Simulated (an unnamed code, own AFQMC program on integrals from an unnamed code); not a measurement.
# CH2B (doublet): AFQMC on the coupled-cluster ladder at distance B1–C2 = 3.773 Å, cc-pVDZ

Aim: compute CH2B (doublet) with auxiliary-field quantum Monte Carlo on the same integrals as coupled cluster, and set the energies side by side.

Program: unnamed code, Gaussian basis, and an in-house AFQMC program on its integrals; all values are calculated. Level of theory: cc-pVDZ, frozen cores. These are calculated values, not measurements.

The runs, in order: PBE (unrestricted); r2SCAN (unrestricted); PBE0 (unrestricted); B3LYP (unrestricted); wB97M-V (unrestricted); B2PLYP (unrestricted); CCSD(T) on UHF; CCSDT(Q) on UHF; Phaseless AFQMC, CISD trial on UHF; Phaseless AFQMC, single-determinant trial on UHF.

### Step 1. The system

The geometry derives from a PBE0/def2-TZVP stationary point (not a proven minimum). One bond is set to the value named and the two fragments are kept rigid.

4 atoms, charge 0, spin multiplicity 2.

Atoms are counted from 1 here; the program's logs count them from 0.

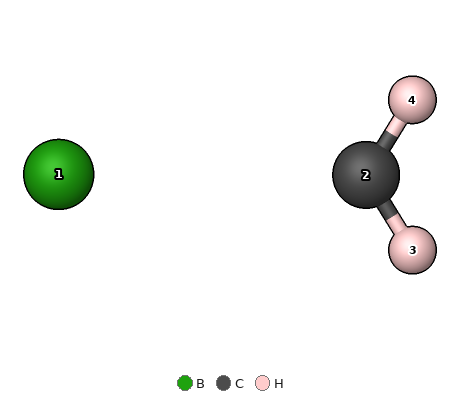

The geometry (boron green, carbon dark grey, hydrogen pink); atoms are numbered from 1 in the order of the file.

### Step 2. PBE (unrestricted)

in.yaml

```yaml
crystal:
  periodic: [false, false, false]
  atoms:
    - {symbol: B, position_ang: [0.000000, 0.000000, 2.176863]}
    - {symbol: C, position_ang: [0.000000, 0.000000, -1.596137]}
    - {symbol: H, position_ang: [0.000000, -0.925158, -2.164487]}
    - {symbol: H, position_ang: [0.000000, 0.925158, -2.164487]}
basis:
  gaussian: {orbitals: cc-pVDZ}
magnetization: {spin_polarized: true, initial_magnetization: 1}
hamiltonian: {xc: {name: PBE}}
output: {orbitals: {seedname: orbitals}}
```

The run is started by

```bash
dft run in.yaml --threads 1 --pin off --events-out ev --progress --plain --max-ram 1382MiB
```

What it wrote:

```text
Functional definition: PBE
  name "PBE"
  cite "Perdew, Burke & Ernzerhof, Phys. Rev. Lett. 77, 3865 (1996) doi:10.1103/PhysRevLett.77.3865"
  parent pbe
  parameter kappa = 0.804
  parameter beta = 0.06672455060314922
  exchange = pbe_x(kappa = kappa, mu = beta*pi^2/3)
  correlation = pbe_c(beta = beta)
450 factors; their error is unknown
mean field evaluation 1: about -1721.2394 eV, gradient 3.4e1 eV
mean field evaluation 2: about -1449.4020 eV, gradient 1.0e2 eV
mean field evaluation 4: about -1726.9540 eV, gradient 1.7e1 eV
mean field evaluation 8: about -1726.9540 eV, gradient 1.7e1 eV
mean field evaluation 16: about -1733.3271 eV, gradient 5.0e-2 eV
mean field evaluation 32: about -1731.5758 eV, gradient 7.7e0 eV
mean field evaluation 64: about -1732.2490 eV, gradient 3.2e0 eV
mean field evaluation 96: about -1732.5865 eV, gradient 1.6e0 eV
mean field evaluation 128: about -1722.5949 eV, gradient 1.9e1 eV
mean field evaluation 160: about -1733.3212 eV, gradient 4.6e-1 eV
mean field -1733.32712765 eV, -63.6985970497 hartree, gradient 6.7e-6 eV, S^2 1.588043; 13 other end points of the search recorded, 0 dependent functions left out
reference -1733.32716054 eV, -63.6985982586 hartree; 7, 6 occupied and 31, 32 virtual orbitals, 450 factors
Total energy: -1733.32716054 eV, -63.6985982586 hartree
```

Wall time 3.5 s (1 thread of AMD EPYC 9R14 (Zen 4), shared host).

From the report: ⟨S²⟩ of the determinant 1.588 (pure doublet: 0.75). The determinant is far from a pure spin state, so its energy mixes those of several spin states (harmless only where they are near-degenerate, as at dissociation).

### Step 3. r2SCAN (unrestricted)

Changes to in.yaml since step 2:

```diff
@@ -10,3 +10,2 @@
 magnetization: {spin_polarized: true, initial_magnetization: 1}
-hamiltonian: {xc: {name: PBE}}
-output: {orbitals: {seedname: orbitals}}
+hamiltonian: {xc: {name: r2SCAN}}
```

Launched as before.

What it wrote (excerpt; [...] marks lines left out):

```text
Functional definition: r2SCAN
  name "r2SCAN"
  cite "Furness, Kaplan, Ning, Perdew & Sun, J. Phys. Chem. Lett. 11, 8208 (2020) doi:10.1021/acs.jpclett.0c02405"
  cite "Furness, Kaplan, Ning, Perdew & Sun, J. Phys. Chem. Lett. 11, 9248 (2020) doi:10.1021/acs.jpclett.0c03077"
  parent r2scan
[...]
450 factors; their error is unknown
[...]
mean field -1735.16138784 eV, -63.7660048685 hartree, gradient 1.2e-6 eV, S^2 1.681443; 11 other end points of the search recorded, 0 dependent functions left out
reference -1735.16139832 eV, -63.7660052537 hartree; 7, 6 occupied and 31, 32 virtual orbitals, 450 factors
Total energy: -1735.16139832 eV, -63.7660052537 hartree
```

Wall time 6 s (1 thread of AMD EPYC 9R14 (Zen 4), shared host).

From the report: ⟨S²⟩ of the determinant 1.681 (pure doublet: 0.75). The determinant is far from a pure spin state, so its energy mixes those of several spin states (harmless only where they are near-degenerate, as at dissociation).

### Step 4. PBE0 (unrestricted)

Changes to in.yaml since step 3:

```diff
@@ -10,2 +10,3 @@
 magnetization: {spin_polarized: true, initial_magnetization: 1}
-hamiltonian: {xc: {name: r2SCAN}}
+hamiltonian: {xc: {name: PBE0}}
+output: {orbitals: {seedname: orbitals}}
```

Launched as before.

What it wrote (excerpt; [...] marks lines left out):

```text
Functional definition: PBE0
  name "PBE0"
  cite "Adamo & Barone, J. Chem. Phys. 110, 6158 (1999) doi:10.1063/1.478522"
  cite "Perdew, Burke & Ernzerhof, Phys. Rev. Lett. 77, 3865 (1996) doi:10.1103/PhysRevLett.77.3865"
  parent pbe
[...]
352 factors; integrals over basis functions are off by at most 1.4e-3 eV
[...]
mean field -1733.83439511 eV, -63.7172387851 hartree, gradient 2.1e-6 eV, S^2 1.685721; 4 other end points of the search recorded, 0 dependent functions left out
reference -1733.83442038 eV, -63.7172397138 hartree; 7, 6 occupied and 31, 32 virtual orbitals, 352 factors
Total energy: -1733.83442038 eV, -63.7172397138 hartree
```

Wall time 1.6 s (1 thread of AMD EPYC 9R14 (Zen 4), shared host).

From the report: ⟨S²⟩ of the determinant 1.686 (pure doublet: 0.75). The determinant is far from a pure spin state, so its energy mixes those of several spin states (harmless only where they are near-degenerate, as at dissociation).

### Step 5. B3LYP (unrestricted)

Changes to in.yaml since step 4:

```diff
@@ -10,3 +10,2 @@
 magnetization: {spin_polarized: true, initial_magnetization: 1}
-hamiltonian: {xc: {name: PBE0}}
-output: {orbitals: {seedname: orbitals}}
+hamiltonian: {xc: {name: B3LYP}}
```

Launched as before.

What it wrote (excerpt; [...] marks lines left out):

```text
Functional definition: B3LYP
  name "B3LYP"
  cite "Stephens, Devlin, Chabalowski & Frisch, J. Phys. Chem. 98, 11623 (1994) doi:10.1021/j100096a001"
  cite "Becke, Phys. Rev. A 38, 3098 (1988) doi:10.1103/PhysRevA.38.3098"
  cite "Lee, Yang & Parr, Phys. Rev. B 37, 785 (1988) doi:10.1103/PhysRevB.37.785"
  cite "Vosko, Wilk & Nusair, Can. J. Phys. 58, 1200 (1980) doi:10.1139/p80-159"
[...]
352 factors; integrals over basis functions are off by at most 1.4e-3 eV
[...]
mean field -1736.46198812 eV, -63.8138010471 hartree, gradient 9.9e-6 eV, S^2 1.655641; 4 other end points of the search recorded, 0 dependent functions left out
reference -1736.46220897 eV, -63.8138091633 hartree; 7, 6 occupied and 31, 32 virtual orbitals, 352 factors
Total energy: -1736.46220897 eV, -63.8138091633 hartree
```

It took 1.7 s on 1 thread of AMD EPYC 9R14 (Zen 4), shared host.

From the report: ⟨S²⟩ of the determinant 1.656 (pure doublet: 0.75). The determinant is far from a pure spin state, so its energy mixes those of several spin states (harmless only where they are near-degenerate, as at dissociation).

### Step 6. wB97M-V (unrestricted)

Changes to in.yaml since step 5:

```diff
@@ -10,2 +10,3 @@
 magnetization: {spin_polarized: true, initial_magnetization: 1}
-hamiltonian: {xc: {name: B3LYP}}
+hamiltonian: {xc: {name: wB97M-V}}
+output: {orbitals: {seedname: orbitals}}
```

Launched as before.

What it wrote (excerpt; [...] marks lines left out):

```text
Functional definition: wB97M-V
  name "wB97M-V"
  cite "Mardirossian & Head-Gordon, J. Chem. Phys. 144, 214110 (2016) doi:10.1063/1.4952647"
  cite "Becke, J. Chem. Phys. 107, 8554 (1997) doi:10.1063/1.475007"
  cite "Vydrov & Van Voorhis, J. Chem. Phys. 133, 244103 (2010) doi:10.1063/1.3521275"
  # Of w^i u^j: cxij and so on, Table III.
[...]
  gx(w, u) = 1 - cx + cx01*u + cx10*w
  gss(w, u) = css00 + css04*u^4 + css10*w + css20*w^2 + css43*w^4*u^3
  gos(w, u) = cos00 + cos10*w + (cos20 + cos21*u)*w^2 + (cos60 + cos61*u)*w^6
[...]
      + integral(e_c_pw_mod_opposite_spin*gos(b97_w_opposite, b97_u_opposite)) + vv10(b, c)
352 factors; integrals over basis functions are off by at most 1.4e-3 eV
125 factors; integrals over basis functions are off by at most 1.2e-5 eV
[...]
mean field -1735.17762774 eV, -63.7666016737 hartree, gradient 3.4e-6 eV, S^2 1.692298; 4 other end points of the search recorded, 0 dependent functions left out
reference -1735.17766324 eV, -63.7666029785 hartree; 7, 6 occupied and 31, 32 virtual orbitals, 352 factors
Total energy: -1735.17766324 eV, -63.7666029785 hartree
```

Wall time 5.5 s (1 thread of AMD EPYC 9R14 (Zen 4), shared host).

From the report: ⟨S²⟩ of the determinant 1.692 (pure doublet: 0.75). The determinant is far from a pure spin state, so its energy mixes those of several spin states (harmless only where they are near-degenerate, as at dissociation).

### Step 7. B2PLYP (unrestricted)

Changes to in.yaml since step 6:

```diff
@@ -10,3 +10,3 @@
 magnetization: {spin_polarized: true, initial_magnetization: 1}
-hamiltonian: {xc: {name: wB97M-V}}
-output: {orbitals: {seedname: orbitals}}
+hamiltonian: {xc: {name: B2PLYP}}
+correlation: {electrons: outside_noble_gas}
```

Same command.

What it wrote (excerpt; [...] marks lines left out):

```text
Functional definition: B2PLYP
  name "B2PLYP"
  cite "Grimme, J. Chem. Phys. 124, 034108 (2006) doi:10.1063/1.2148954"
  cite "Becke, Phys. Rev. A 38, 3098 (1988) doi:10.1103/PhysRevA.38.3098"
  cite "Lee, Yang & Parr, Phys. Rev. B 37, 785 (1988) doi:10.1103/PhysRevB.37.785"
[...]
352 factors; integrals over basis functions are off by at most 1.4e-3 eV
[...]
mean field -1733.07301499 eV, -63.6892585820 hartree, gradient 2.3e-6 eV, S^2 1.722548; 6 other end points of the search recorded, 0 dependent functions left out
2 core orbitals not correlated: weight in the atoms' cores, before any rotation towards them, 1.000 or more for the frozen orbitals, at most 0.000 for the correlated occupied ones
reference -1733.07315710 eV, -63.6892638041 hartree; 5, 4 occupied and 31, 32 virtual orbitals, 352 factors
second order -4.46359053 eV of doubles, -0.00000000 eV of singles
Total energy: -1734.27832654 eV, -63.7335529642 hartree
```

Run time: 2.3 s. Hardware: 1 thread of AMD EPYC 9R14 (Zen 4), shared host.

From the report: ⟨S²⟩ of the determinant 1.723 (pure doublet: 0.75). The determinant is far from a pure spin state, so its energy mixes those of several spin states (harmless only where they are near-degenerate, as at dissociation).

### Step 8. CCSD(T) on UHF

Changes to in.yaml since step 7:

```diff
@@ -10,3 +10,2 @@
 magnetization: {spin_polarized: true, initial_magnetization: 1}
-hamiltonian: {xc: {name: B2PLYP}}
-correlation: {electrons: outside_noble_gas}
+correlation: {method: ccsd_t, electrons: outside_noble_gas, hamiltonian_folder: ham}
```

The command is unchanged.

What it wrote (excerpt; [...] marks lines left out):

```text
Functional definition: HF
  name "HF"
  cite "Fock, Z. Phys. 61, 126 (1930) doi:10.1007/BF01340294"
  parent pbe
[...]
352 factors; integrals over basis functions are off by at most 1.4e-3 eV
[...]
mean field -1726.65211911 eV, -63.4532950103 hartree, gradient 8.2e-12 eV, S^2 1.770738; 33 other end points of the search recorded, 0 dependent functions left out
determinant -1726.65211911 eV, -63.4532950103 hartree, with singles and doubles -1731.33140081 eV, -63.6252554410 hartree
determinant -1726.64930291 eV, -63.4531915171 hartree, with singles and doubles -1731.32885491 eV, -63.6251618812 hartree
determinant -1726.64822397 eV, -63.4531518666 hartree, with singles and doubles -1731.34059266 eV, -63.6255932355 hartree
determinant -1726.12658356 eV, -63.4339819351 hartree, with singles and doubles -1731.00849686 eV, -63.6133889399 hartree
[...]
determinant -1726.12658356 eV, -63.4339819351 hartree, with singles and doubles -1731.04321219 eV, -63.6146647046 hartree
determinant -1726.12622784 eV, -63.4339688628 hartree, with singles and doubles -1731.04247720 eV, -63.6146376945 hartree
determinant -1726.03110481 eV, -63.4304731558 hartree, with singles and doubles -1730.97697533 eV, -63.6122305449 hartree
2 core orbitals not correlated: weight in the atoms' cores, before any rotation towards them, 1.000 or more for the frozen orbitals, at most 0.000 for the correlated occupied ones
reference -1726.64822397 eV, -63.4531518666 hartree; 5, 4 occupied and 31, 32 virtual orbitals, 352 factors
second order -3.54118445 eV of doubles, -0.00000000 eV of singles
cycle   1  -4.69313443 eV  change    4.3e-6 eV  update   6.2e-6
perturbative correction -0.07359717 eV, -0.0027046460 hartree
WARN: the results are in doubt because among natural orbitals the method converges to other amplitudes
Total energy: -1731.41495557 eV, -63.6283260218 hartree
In doubt: among natural orbitals the method converges to other amplitudes
```

Run time: 6.5 s. Hardware: 1 thread of AMD EPYC 9R14 (Zen 4), shared host.

From the report: ⟨S²⟩ of the determinant 1.754 (pure doublet: 0.75); correlation -4.7667 eV; T1 0.012; largest double amplitude 0.13. The determinant is far from a pure spin state, so its energy mixes those of several spin states (harmless only where they are near-degenerate, as at dissociation). The program marks this result as in doubt; its last lines say why.

This run also writes the integrals to the folder ham.

(Part 1 of 2 ends here.)
